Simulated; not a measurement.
# C₂H₆ClInO: a spread of methods and bases, part 2 of 2

Gaussian basis; the settings change from run to run.

## 8. r2SCANh/def2-mTZVP

Options: coordinates scaled by 0.96, relativity set to scalar.

Input file in.yaml:

```yaml
crystal:
  periodic: [false, false, false]
  atoms:
    - {symbol: C, position_ang: [-0.808220, 0.882653, 0.775937]}
    - {symbol: C, position_ang: [-0.860570, -0.415139, 0.126025]}
    - {symbol: O, position_ang: [0.283984, -1.117740, 0.298134]}
    - {symbol: In, position_ang: [1.829479, -0.819335, -0.741996]}
    - {symbol: Cl, position_ang: [1.391522, 0.630041, -2.393480]}
    - {symbol: H, position_ang: [-0.577502, 0.774582, 1.793049]}
    - {symbol: H, position_ang: [-1.729921, 1.378438, 0.694535]}
    - {symbol: H, position_ang: [-0.078089, 1.492493, 0.329427]}
    - {symbol: H, position_ang: [-1.636099, -0.991944, 0.544192]}
    - {symbol: H, position_ang: [-1.087918, -0.288105, -0.895694]}
    - {symbol: H, position_ang: [3.273353, -1.525945, -0.530129]}
basis:
  gaussian: {orbitals: def2-mTZVP}
hamiltonian: {xc: {name: r2SCANh}, pseudopotentials: {relativity: scalar}}
output: {forces: true}
```

On the command line:

```sh
dft run in.yaml --threads 4 --pin off --events-out ev --progress --plain --max-ram 10444MiB
```

The log of the run:

```text
Functional definition: r2SCANh
  name "r2SCANh"
  cite "Bursch, Neugebauer, Ehlert & Grimme, J. Chem. Phys. 156, 134105 (2022) doi:10.1063/5.0086040"
  cite "Furness, Kaplan, Ning, Perdew & Sun, J. Phys. Chem. Lett. 11, 8208 (2020) doi:10.1021/acs.jpclett.0c02405"
  cite "Furness, Kaplan, Ning, Perdew & Sun, J. Phys. Chem. Lett. 11, 9248 (2020) doi:10.1021/acs.jpclett.0c03077"
  parent r2scan
  parameter a = 0.1
  parameter k0 = 0.174
  parameter k1 = 0.065
  parameter a1 = 4.9479
  exchange = (1 - a)*r2scan_x(k0 = k0, k1 = k1, a1 = a1) + a*exact_x
  correlation = r2scan_c
1401 factors; integrals over basis functions are off by at most 9.8e-4 eV
mean field evaluation 1: about -21940.6215 eV, gradient 7.4e1 eV
mean field evaluation 2: about -21866.1694 eV, gradient 1.8e2 eV
mean field evaluation 4: about -21951.7964 eV, gradient 1.2e1 eV
mean field evaluation 8: about -21952.1299 eV, gradient 1.2e0 eV
mean field evaluation 16: about -21952.1330 eV, gradient 1.9e-4 eV
mean field -21952.13304286 eV, -806.7260096351 hartree, gradient 3.7e-5 eV, S^2 0.000000; 0 other end points of the search recorded, 0 dependent functions left out
the calculation of the forces begins
reference -21952.13306053 eV, -806.7260102841 hartree; 32, 32 occupied and 106, 106 virtual orbitals, 1401 factors
Total energy: -21952.13306053 eV, -806.7260102841 hartree
Relativity: scalar
Atom 0 at    -0.808220     0.882653     0.775937 Å, force    -0.110386     0.404231     0.164986 eV/Å
Atom 1 at    -0.860570    -0.415139     0.126025 Å, force    -0.783865     0.025500    -0.163085 eV/Å
Atom 2 at     0.283984    -1.117740     0.298134 Å, force     0.539268    -1.747979     1.472545 eV/Å
Atom 3 at     1.829479    -0.819335    -0.741996 Å, force     1.430206    -0.404868    -0.067418 eV/Å
Atom 4 at     1.391522     0.630041    -2.393480 Å, force    -0.344244     1.184452    -1.374880 eV/Å
Atom 5 at    -0.577502     0.774582     1.793049 Å, force     0.360166    -0.126639     1.597659 eV/Å
Atom 6 at    -1.729921     1.378438     0.694535 Å, force    -1.402664     0.831204    -0.091737 eV/Å
Atom 7 at    -0.078089     1.492493     0.329427 Å, force     1.121832     0.984287    -0.650140 eV/Å
Atom 8 at    -1.636099    -0.991944     0.544192 Å, force    -1.353128    -0.848160     0.590078 eV/Å
Atom 9 at    -1.087918    -0.288105    -0.895694 Å, force    -0.471114     0.190940    -1.617949 eV/Å
Atom 10 at     3.273353    -1.525945    -0.530129 Å, force     1.013929    -0.492966     0.139942 eV/Å
Dipole moment:     0.132554    -0.156648     0.199053 e Å
```

Wall time 2.5 s (4 threads of Intel Xeon 6975P-C, shared host).

Largest force 2.348 eV/Å, dipole 1.37 D.

## 9. RPA/def2-SVPD

Options: atoms shaken by 0.08 Å.

Input file in.yaml:

```yaml
crystal:
  periodic: [false, false, false]
  atoms:
    - {symbol: C, position_ang: [-0.966239, 0.923316, 0.866948]}
    - {symbol: C, position_ang: [-0.886304, -0.501495, 0.034482]}
    - {symbol: O, position_ang: [0.325737, -1.151996, 0.213555]}
    - {symbol: In, position_ang: [1.941218, -0.924734, -0.617818]}
    - {symbol: Cl, position_ang: [1.410294, 0.664217, -2.496969]}
    - {symbol: H, position_ang: [-0.603476, 0.787809, 1.869794]}
    - {symbol: H, position_ang: [-1.576600, 1.512545, 0.789241]}
    - {symbol: H, position_ang: [0.064699, 1.518903, 0.361822]}
    - {symbol: H, position_ang: [-1.742996, -1.057517, 0.474556]}
    - {symbol: H, position_ang: [-0.976001, -0.321430, -0.785294]}
    - {symbol: H, position_ang: [3.448522, -1.582932, -0.517461]}
basis:
  gaussian: {orbitals: def2-SVPD}
hamiltonian: {xc: {name: HF}}
correlation: {method: rpa}
```

Same command.

The log of the run:

```text
Functional definition: HF
  name "HF"
  cite "Fock, Z. Phys. 61, 126 (1930) doi:10.1007/BF01340294"
  parent pbe
  exchange = exact_x
  correlation = 0
1770 factors; integrals over basis functions are off by at most 9.5e-4 eV
mean field evaluation 1: about -21830.7454 eV, gradient 4.0e1 eV
mean field evaluation 2: about -21830.9908 eV, gradient 4.0e1 eV
mean field evaluation 4: about -21835.0438 eV, gradient 4.8e0 eV
mean field evaluation 8: about -21835.1206 eV, gradient 2.5e-1 eV
mean field -21835.12099788 eV, -802.4258962956 hartree, gradient 1.7e-6 eV, S^2 0.000000; 0 other end points of the search recorded, 0 dependent functions left out
12 core orbitals not correlated: weight in the atoms' cores, before any rotation towards them, 1.000 or more for the frozen orbitals, at most 0.000 for the correlated occupied ones
reference -21835.12099788 eV, -802.4258962956 hartree; 20, 20 occupied and 138, 138 virtual orbitals, 1770 factors
Total energy: -21858.12926619 eV, -803.2714345602 hartree
```

It took 2.2 s on 4 threads of Intel Xeon 6975P-C, shared host.

## 10. LC-wPBE/def2-TZVPD

This run has atoms shaken by 0.03 Å, the search for lower states set to off.

Input file in.yaml:

```yaml
crystal:
  periodic: [false, false, false]
  atoms:
    - {symbol: C, position_ang: [-0.816874, 0.929298, 0.843645]}
    - {symbol: C, position_ang: [-0.914581, -0.429180, 0.139570]}
    - {symbol: O, position_ang: [0.236150, -1.124126, 0.297462]}
    - {symbol: In, position_ang: [1.903637, -0.890466, -0.775647]}
    - {symbol: Cl, position_ang: [1.479381, 0.673667, -2.488683]}
    - {symbol: H, position_ang: [-0.597198, 0.792156, 1.863057]}
    - {symbol: H, position_ang: [-1.803056, 1.443173, 0.758564]}
    - {symbol: H, position_ang: [-0.098996, 1.536895, 0.341812]}
    - {symbol: H, position_ang: [-1.735225, -1.018479, 0.587270]}
    - {symbol: H, position_ang: [-1.122641, -0.311644, -0.898615]}
    - {symbol: H, position_ang: [3.457050, -1.523899, -0.537012]}
basis:
  gaussian: {orbitals: def2-TZVPD}
hamiltonian: {xc: {name: LC-wPBE}}
scf: {lower_state_search: off}
output: {forces: true}
```

Same command.

The log of the run:

```text
Functional definition: LC-wPBE
  name "LC-wPBE"
  cite "Vydrov & Scuseria, J. Chem. Phys. 125, 234109 (2006) doi:10.1063/1.2409292"
  cite "Heyd & Scuseria, J. Chem. Phys. 120, 7274 (2004) doi:10.1063/1.1668634"
  cite "Ernzerhof & Perdew, J. Chem. Phys. 109, 3313 (1998) doi:10.1063/1.476928"
  cite "Perdew, Burke & Ernzerhof, Phys. Rev. Lett. 77, 3865 (1996) doi:10.1103/PhysRevLett.77.3865"
  parent pbe
  parameter omega = 0.4/bohr
  exchange = pbe_x_sr(omega) + exact_x_lr(omega)
  correlation = pbe_c
these checks for a lower state are left out or cut short: stability, starts, cluster_reference, orbital_swaps, neighbouring_geometries, increment
1549 factors; their error is unknown
696 factors; integrals over basis functions are off by at most 3.8e-5 eV
mean field evaluation 1: about -21906.8178 eV, gradient 5.9e1 eV
mean field evaluation 2: about -21902.9491 eV, gradient 7.9e1 eV
mean field evaluation 4: about -21913.8175 eV, gradient 3.2e0 eV
mean field evaluation 8: about -21913.8450 eV, gradient 2.1e-1 eV
mean field evaluation 16: about -21913.8026 eV, gradient 5.5e-4 eV
mean field -21913.80255514 eV, -805.3173901925 hartree, gradient 3.2e-6 eV, S^2 0.000000; 0 other end points of the search recorded, 0 dependent functions left out
the calculation of the forces begins
reference -21913.80255515 eV, -805.3173901929 hartree; 32, 32 occupied and 238, 238 virtual orbitals, 1549 factors
Total energy: -21913.80255515 eV, -805.3173901929 hartree
Atom 0 at    -0.816874     0.929298     0.843645 Å, force    -2.213984    -0.431951    -1.600078 eV/Å
Atom 1 at    -0.914581    -0.429180     0.139570 Å, force    -1.148518     1.083661     1.081957 eV/Å
Atom 2 at     0.236150    -1.124126     0.297462 Å, force     2.868424    -1.461729    -0.087228 eV/Å
Atom 3 at     1.903637    -0.890466    -0.775647 Å, force    -0.635973     0.395532     0.178149 eV/Å
Atom 4 at     1.479381     0.673667    -2.488683 Å, force     0.092858    -0.413635     0.374230 eV/Å
Atom 5 at    -0.597198     0.792156     1.863057 Å, force     0.453592    -0.110209     1.339378 eV/Å
Atom 6 at    -1.803056     1.443173     0.758564 Å, force     0.649389    -0.203996     0.138067 eV/Å
Atom 7 at    -0.098996     1.536895     0.341812 Å, force     0.735814     0.562778    -0.231720 eV/Å
Atom 8 at    -1.735225    -1.018479     0.587270 Å, force     0.126418     0.171898    -0.137383 eV/Å
Atom 9 at    -1.122641    -0.311644    -0.898615 Å, force    -0.563874     0.388098    -1.026114 eV/Å
Atom 10 at     3.457050    -1.523899    -0.537012 Å, force    -0.364146     0.019552    -0.029258 eV/Å
Dipole moment:     0.254042    -0.284777     0.197407 e Å
Checks for a lower state left out: stability, starts, cluster_reference, orbital_swaps, neighbouring_geometries, increment
```

It took 2.7 s on 4 threads of Intel Xeon 6975P-C, shared host; peak memory 0.66 GiB.

Largest force 3.221 eV/Å, dipole 2.06 D.

## 11. All runs side by side

```
              level  charge  multiplicity               geometry  functions  energy (eV)   time
   revPBE/def2-SVPD       0             1                relaxed        170   -21908.445  1.1 s
PBEsol/ANO-RCC-VTZP       0             1                relaxed        276  -176682.287  6.5 s
      B97M-V/STO-3G       1             2                relaxed         57  -171231.324  6.5 s
       B97/def2-SVP       0             1                relaxed        116   -21907.033  2.1 s
      B97/def2-SVPD       0             1  relaxed, point charge        170   -21907.634    5 s
   HSE06/def2-TZVPD       0             3                relaxed        270   -21904.881   68 s
 r2SCANh/def2-mTZVP       0             1                 scaled        138   -21952.133  2.5 s
      RPA/def2-SVPD       0             1                 shaken        170   -21858.129  2.2 s
 LC-wPBE/def2-TZVPD       0             1                 shaken        270   -21913.803  2.7 s
```

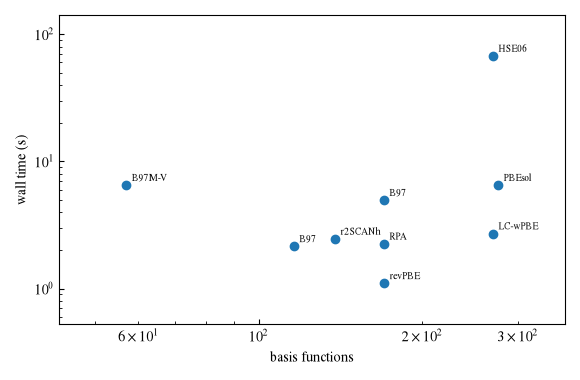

Wall time against the number of basis functions (shared host).

## 12. Summary of results

This closing draws on all 2 parts.

| quantity | value |
| --- | --- |
| runs | 9 |
| quickest | revPBE/def2-SVPD, 1.1 s |
| slowest | HSE06/def2-TZVPD, 68 s |
| spread of total energies, same state and geometry | 154775.3 eV |

What this shows: Run time spans a factor of 61, from revPBE/def2-SVPD to HSE06/def2-TZVPD. The jobs differ in tasks and options as well as level. Total energies at one charge and spin differ by 154775 eV between levels, so only differences within one level mean anything. Some of these runs are scalar-relativistic and others not, which shifts the totals of all-electron atoms past neon by several eV an atom and more; core potentials, where a basis has them, take the core out of the total altogether. At the PBE0-D4/def2-TZVP geometry and in the same state, the sound runs without point charges leave forces up to 0.64 eV/Å (B97/def2-SVP), against 3.2 eV/Å where the atoms were moved.
